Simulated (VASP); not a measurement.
# GaCo: formation energy of a vacancy on the Ga site, part 2 of 5

How easily does a vacancy on the Ga site form in GaCo? The host is relaxed first, then a supercell is run with and without the defect. The start is a cell from a database of measured crystal structures.

VASP 6.6.1, plane waves and PAW; the level of theory is named at each step.

Still holding for the runs below: The cell holds one magnetic atom, so no antiferromagnetic order fits into it.

So far. Step 2 (Relaxing the host crystal): The run ended after 3 ionic steps, 0.041 eV below its first step, once forces and stress met EDIFFG = -0.02. The relaxed cell has a = 2.827 Å (conventional setting).

**3. Relax the host again, on a new basis**

Level of this step: SCAN, spin-polarised from a ferromagnetic start (one magnetic atom a cell); plane waves and PAW (Ga, Co) (VASP).

The volume changed by more than 5 %, so the plane waves of the start no longer fit; a second relaxation removes that error.

Input file INCAR:

```
SYSTEM = GaCo
PREC = Accurate
ENCUT = 350
EDIFF = 1E-06
NELM = 120
ISMEAR = 1
SIGMA = 0.15
LREAL = .FALSE.
ALGO = Normal
METAGGA = SCAN
LASPH = .TRUE.
NBANDS = 15
ISPIN = 2
MAGMOM = 0 2
LMAXMIX = 4
LORBIT = 11
LWAVE = .FALSE.
LCHARG = .FALSE.
KPAR = 4
IBRION = 2
NSW = 30
ISIF = 3
EDIFFG = -0.02
POTIM = 0.4
```

Input file POSCAR:

```
GaCo
1.0
    2.8271214629      0.0000000000      0.0000000000
    0.0000000000      2.8271214629      0.0000000000
    0.0000000000      0.0000000000      2.8271214629
Ga Co
1 1
Direct
    0.5000000000      0.5000000000      0.5000000000
    0.0000000000      0.0000000000      0.0000000000
```

Input file KPOINTS:

```
Automatic mesh
0
Gamma
12 12 12
0 0 0
```

The projector-augmented-wave data sets are Ga and Co (PBE family, release 64).

Command:

```sh
> mpirun -np 4 vasp_std
```

The log of the run:

```text
[banner, memory and clock lines left out]
running    4 mpi-ranks, on    1 nodes
 distrk:  each k-point on    1 cores,    4 groups
 distr:  one band on    1 cores,    1 groups

 POSCAR found type information on POSCAR GaCo
 POSCAR found :  2 types and       2 ions
 [... a notice as in an earlier step ...]

 LDA part: xc-table for (None), standard interpolation
 POSCAR, INCAR and KPOINTS ok, starting setup
 FFT: planning ... GRIDC
 FFT: planning ... GRID_SOFT
 FFT: planning ... GRID
 WAVECAR not read
 entering main loop
       N       E                     dE             d eps       ncg     rms          rms(c)
DAV:   1     0.107300479946E+02    0.10730E+02   -0.40964E+03  5197   0.652E+02
DAV:   2    -0.344365350135E+02   -0.45167E+02   -0.41136E+02  5824   0.145E+02
DAV:   3    -0.358233686561E+02   -0.13868E+01   -0.13746E+01  6216   0.291E+01
DAV:   4    -0.358391958652E+02   -0.15827E-01   -0.15824E-01  6823   0.274E+00
DAV:   5    -0.358395995646E+02   -0.40370E-03   -0.40369E-03  6381   0.386E-01    0.125E+01
DAV:   6    -0.364063226142E+02   -0.56672E+00   -0.30803E+01  6006   0.751E+01    0.142E+01
DAV:   7    -0.341093500086E+02    0.22970E+01   -0.14045E+01  6013   0.402E+01    0.348E+00
DAV:   8    -0.340692741714E+02    0.40076E-01   -0.40998E-01  5370   0.545E+00    0.176E+00
DAV:   9    -0.340681481365E+02    0.11260E-02   -0.45994E-02  6148   0.177E+00    0.837E-01
DAV:  10    -0.340712347684E+02   -0.30866E-02   -0.12092E-02  5785   0.103E+00    0.274E-01
DAV:  11    -0.340735761244E+02   -0.23414E-02   -0.31385E-03  5558   0.467E-01    0.116E-01
DAV:  12    -0.340734303644E+02    0.14576E-03   -0.27131E-04  5992   0.159E-01    0.614E-02
DAV:  13    -0.340733690222E+02    0.61342E-04   -0.80237E-05  5705   0.756E-02    0.144E-02
DAV:  14    -0.340733616197E+02    0.74024E-05   -0.93536E-06  5677   0.264E-02    0.758E-03
DAV:  15    -0.340734180536E+02   -0.56434E-04   -0.39158E-06  4666   0.166E-02    0.370E-03
DAV:  16    -0.340734481020E+02   -0.30048E-04   -0.19656E-06  2961   0.122E-02    0.287E-03
DAV:  17    -0.340734739341E+02   -0.25832E-04   -0.71390E-07  2905   0.658E-03    0.177E-03
DAV:  18    -0.340734840588E+02   -0.10125E-04   -0.31248E-07  2779   0.412E-03    0.545E-04
DAV:  19    -0.340734897396E+02   -0.56808E-05   -0.51906E-08  2716   0.165E-03    0.222E-04
DAV:  20    -0.340734915699E+02   -0.18303E-05   -0.12679E-08  2716   0.835E-04    0.125E-04
DAV:  21    -0.340734932933E+02   -0.17235E-05   -0.49707E-09  2702   0.507E-04    0.392E-05
DAV:  22    -0.340734935945E+02   -0.30113E-06   -0.91371E-10  2667   0.252E-04
   1 F= -.34073494E+02 E0= -.34072966E+02  d E =-.340735E+02  mag=     0.3679
 curvature:   0.00 expect dE= 0.000E+00 dE for cont linesearch  0.000E+00
 trial: gam= 0.00000 g(F)=  0.000E+00 g(S)=  0.476E-03 ort = 0.000E+00 (trialstep = 0.100E+01)
 search vector abs. value=  0.476E-03
 bond charge predicted
       N       E                     dE             d eps       ncg     rms          rms(c)
DAV:   1    -0.340781627034E+02   -0.46694E-02   -0.54472E-02  5719   0.315E+00    0.576E-01
DAV:   2    -0.340794308312E+02   -0.12681E-02   -0.11385E-01  6251   0.377E+00    0.611E-01
DAV:   3    -0.340732721169E+02    0.61587E-02   -0.39491E-02  6027   0.222E+00    0.930E-02
DAV:   4    -0.340729796417E+02    0.29248E-03   -0.73723E-04  5215   0.206E-01    0.440E-02
DAV:   5    -0.340729720314E+02    0.76103E-05   -0.14705E-04  6129   0.983E-02    0.128E-02
DAV:   6    -0.340729282208E+02    0.43811E-04   -0.94976E-06  5299   0.274E-02    0.845E-03
DAV:   7    -0.340729650251E+02   -0.36804E-04   -0.33678E-06  5144   0.163E-02    0.379E-03
DAV:   8    -0.340729314481E+02    0.33577E-04   -0.57392E-07  3731   0.637E-03    0.772E-04
DAV:   9    -0.340729334650E+02   -0.20169E-05   -0.50409E-08  2681   0.192E-03    0.468E-04
DAV:  10    -0.340729317255E+02    0.17395E-05   -0.20383E-08  2674   0.131E-03    0.318E-04
DAV:  11    -0.340729298161E+02    0.19094E-05   -0.51862E-09  2618   0.603E-04    0.141E-04
DAV:  12    -0.340729294799E+02    0.33621E-06   -0.16254E-09  2625   0.293E-04
   2 F= -.34072929E+02 E0= -.34072493E+02  d E =0.564115E-03  mag=     0.3769
 trial-energy change:    0.000564  1 .order   -0.000105   -0.000476    0.000267
 step:   0.6411(harm=  0.6411)  dis= 0.00000  next Energy=   -34.073646 (dE=-0.153E-03)
 bond charge predicted
       N       E                     dE             d eps       ncg     rms          rms(c)
DAV:   1    -0.340735638186E+02   -0.63400E-03   -0.69772E-03  5712   0.113E+00    0.207E-01
DAV:   2    -0.340743053423E+02   -0.74152E-03   -0.14443E-02  6237   0.135E+00    0.218E-01
DAV:   3    -0.340731703275E+02    0.11350E-02   -0.50610E-03  6006   0.794E-01    0.325E-02
DAV:   4    -0.340732217980E+02   -0.51470E-04   -0.10455E-04  5194   0.774E-02    0.165E-02
DAV:   5    -0.340732013610E+02    0.20437E-04   -0.19306E-05  5710   0.367E-02    0.432E-03
DAV:   6    -0.340732158246E+02   -0.14464E-04   -0.11503E-06  4623   0.977E-03    0.273E-03
DAV:   7    -0.340732007194E+02    0.15105E-04   -0.44710E-07  3850   0.626E-03    0.128E-03
DAV:   8    -0.340732117112E+02   -0.10992E-04   -0.71958E-08  2646   0.226E-03    0.306E-04
DAV:   9    -0.340732114476E+02    0.26358E-06   -0.86550E-09  2611   0.842E-04
   3 F= -.34073211E+02 E0= -.34072743E+02  d E =0.282147E-03  mag=     0.3738
 curvature:  -0.32 expect dE=-0.359E-08 dE for cont linesearch -0.359E-08
 trial: gam= 0.00000 g(F)=  0.719E-67 g(S)=  0.112E-07 ort =-0.231E-05 (trialstep = 0.928E+00)
 search vector abs. value=  0.113E-07
 reached required accuracy - stopping structural energy minimisation
```

It took 54 s on 4 MPI ranks of AMD EPYC 9R45, shared host; peak memory 0.47 GiB; 3.5 min of CPU time.

From OUTCAR (step 3):

```text
  LATTYP: Found a simple cubic cell.
 ALAT       =     2.8271214629

The static configuration has the point symmetry O_h .

 Found     84 irreducible k-points:

   k-points           NKPTS =     84   k-points in BZ     NKDIM =     84   number of bands    NBANDS=     15

   ENCUT  =  350.0 eV  25.72 Ry    5.07 a.u.   4.31  4.31  4.31*2*pi/ulx,y,z

   NELECT =      12.0000    total number of electrons

 E-fermi :   7.6637

 spin component 1
 k-point     1 :       0.0000    0.0000    0.0000
  band No.  band energies     occupation
    ...
      2       4.5753      1.00000
      3       4.5756      1.00000
      4       6.8458      1.00000
      5       6.8459      1.00000
      6       6.8459      1.00000
      7      13.6500      0.00000
      8      13.6501      0.00000
      9      13.6501      0.00000
     10      19.3301      0.00000
     11      19.3302      0.00000
    ...

 k-point     2 :       0.0833    0.0000    0.0000
  band No.  band energies     occupation
    ...
      2       4.5563      1.00000
      3       4.5928      1.00000
      4       6.7526      1.00000
      5       6.7527      1.00000
      6       6.8463      1.00000
      7      12.5417      0.00000
      8      13.9026      0.00000
      9      13.9026      0.00000
     10      19.3592      0.00000
     11      20.1275      0.00000
    ...

 k-point     3 :       0.1667    0.0000    0.0000
  band No.  band energies     occupation
    ...
      2       4.4286      1.00000
      3       4.6410      1.00000
      4       6.5188      1.00000
      5       6.5189      1.00000
      6       6.8478      1.00000
      7      10.5488     -0.00000
      8      14.6145      0.00000
      9      14.6145      0.00000
     10      19.4471      0.00000
     11      20.9534      0.00000
    ...

 k-point     4 :       0.2500    0.0000    0.0000
  band No.  band energies     occupation
    ...
      2       3.9551      1.00000
      3       4.7080      1.00000
      4       6.2361      1.00000
      5       6.2362      1.00000
      6       6.8495      1.00000
      7       8.8445     -0.00000
      8      15.6904      0.00000
      9      15.6904      0.00000
     10      19.5904      0.00000
     11      21.4582      0.00000
    ...

  Total       -0.0004396     -0.0004396     -0.0004396      0.0000000     -0.0000000      0.0000000
  in kB       -0.0310672     -0.0310672     -0.0310672      0.0000000     -0.0000000      0.0000000
  external PRESSURE =      -0.0310672 kB  Pullay stress =       0.0000000 kB

  energy-cutoff  :      350.00
  volume of cell :       22.67
      direct lattice vectors                 reciprocal lattice vectors
     2.830294351  0.000000000 -0.000000000     0.353320141  0.000000000  0.000000000
    -0.000000000  2.830294351 -0.000000000     0.000000000  0.353320141  0.000000000
     0.000000000  0.000000000  2.830294351     0.000000000  0.000000000  0.353320141

 POSITION                                       TOTAL-FORCE (eV/Angst)
 -----------------------------------------------------------------------------------
      1.41515      1.41515      1.41515         0.000000      0.000000      0.000000
      0.00000      0.00000      0.00000        -0.000000      0.000000      0.000000
 -----------------------------------------------------------------------------------
    total drift:                                0.000000      0.000000     -0.000000

  FREE ENERGIE OF THE ION-ELECTRON SYSTEM (eV)
  ---------------------------------------------------
  free  energy   TOTEN  =       -34.0732114476 eV

  energy  without entropy=      -34.0718048040  energy(sigma->0) =      -34.07274257

 total charge
# of ion       s       p       d       tot
------------------------------------------
    1        1.073   1.479   0.273   2.825
    2        0.419   0.512   7.504   8.435
--------------------------------------------------
tot          1.493   1.991   7.777  11.260

 magnetization (x)
# of ion       s       p       d       tot
------------------------------------------
    1       -0.007  -0.033  -0.020  -0.060
    2       -0.004  -0.017   0.469   0.449
--------------------------------------------------
tot         -0.011  -0.050   0.449   0.389

[... 3 parts as in an earlier step ...]

[... 11 further parts left out ...]
```

CONTCAR:

```
GaCo
   1.00000000000000
     2.8302943514826016    0.0000000000000000   -0.0000000000000000
    -0.0000000000000000    2.8302943514826016   -0.0000000000000000
     0.0000000000000000    0.0000000000000000    2.8302943514826016
  Ga              Co
     1     1
Direct
     0.5000000000000000    0.5000000000000000    0.5000000000000000
     0.0000000000000000    0.0000000000000000    0.0000000000000000
```

Step by step:

| step | energy less that of the first step (eV) | largest force (eV/Å) | pressure (GPa) | volume (Å³) |
| --- | --- | --- | --- | --- |
| 1 | 0.0000 | 0.0000 | 0.64 | 22.60 |
| 2 | 0.0006 | 0.0000 | -0.36 | 22.71 |
| 3 | 0.0003 | 0.0000 | 0.00 | 22.67 |

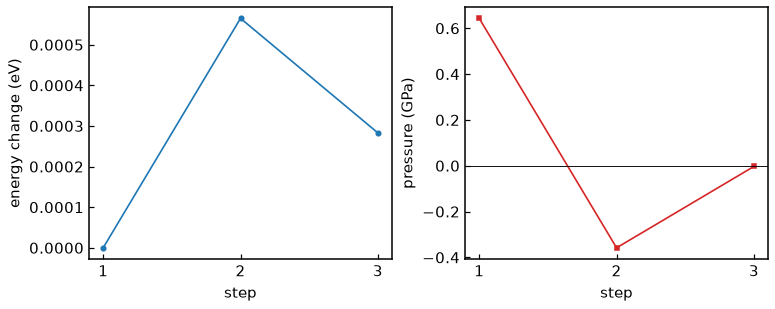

Energy and pressure along the relaxation.

| conventional cell, symmetrised | before | after | change |
| --- | --- | --- | --- |
| a (Å) | 2.827 | 2.830 | +0.1 % |
| b (Å) | 2.827 | 2.830 | +0.1 % |
| c (Å) | 2.827 | 2.830 | +0.1 % |
| volume (Å³/atom) | 11.30 | 11.34 | +0.3 % |

Final coordinates:

```xyz
2
Lattice="2.8303 0.0000 0.0000 0.0000 2.8303 0.0000 0.0000 0.0000 2.8303" Properties=species:S:1:pos:R:3 pbc="T T T"
Ga    1.4151    1.4151    1.4151
Co    0.0000    0.0000    0.0000
```

Numbers from this step:

```yaml
electronic_steps: 43
free_energy_toten: -34.07 eV
energy_at_zero_smearing: -34.07 eV
fermi_energy: 7.664 eV
moment_of_the_cell_from_the_last_line_of_the_log: 0.37 μB
```

Spin moment in the PAW sphere by atom:

| atom | spin moment in the PAW sphere (μB) |
| --- | --- |
| Ga1 | -0.060 |
| Co2 | 0.449 |

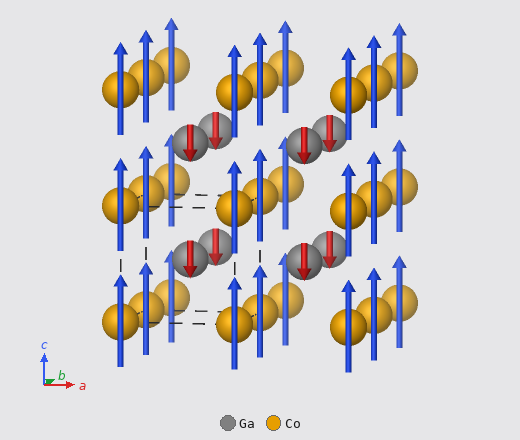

Spin moment in the PAW sphere as arrows, the longest 0.449 μB. Up and down stand for the sign. Arrows give size and sign along the axis of quantisation, drawn up and down the page. Each arrow also spans its atom, so small moments look longer than they are. The two directions have two colours. 2×2×2 cells are drawn. Some periodic images of atoms are drawn too.

The run ended after 3 ionic steps, 0.000 eV above its first step, once forces and stress met EDIFFG = -0.02.

(Continued in part 3 of 5.)

[Lines on the potential files, build, host, timing and source positions are cut from VASP's logs without a mark.]

[Logs are printed without paths, hosts, clocks, repeated set-up lines and the standing remarks that a program may print on its own settings, such as how far it seeks lower states.]

[Hosts, paths, dates, database ids (printed as entryN), source tags and the programs' standing remarks are cut or masked in the printed files.]

[Runs that stopped without an error message from VASP are left out.]

[In band tables of VASP the shares of atoms and orbitals are scaled to a sum of 1 inside the atoms' spheres.]
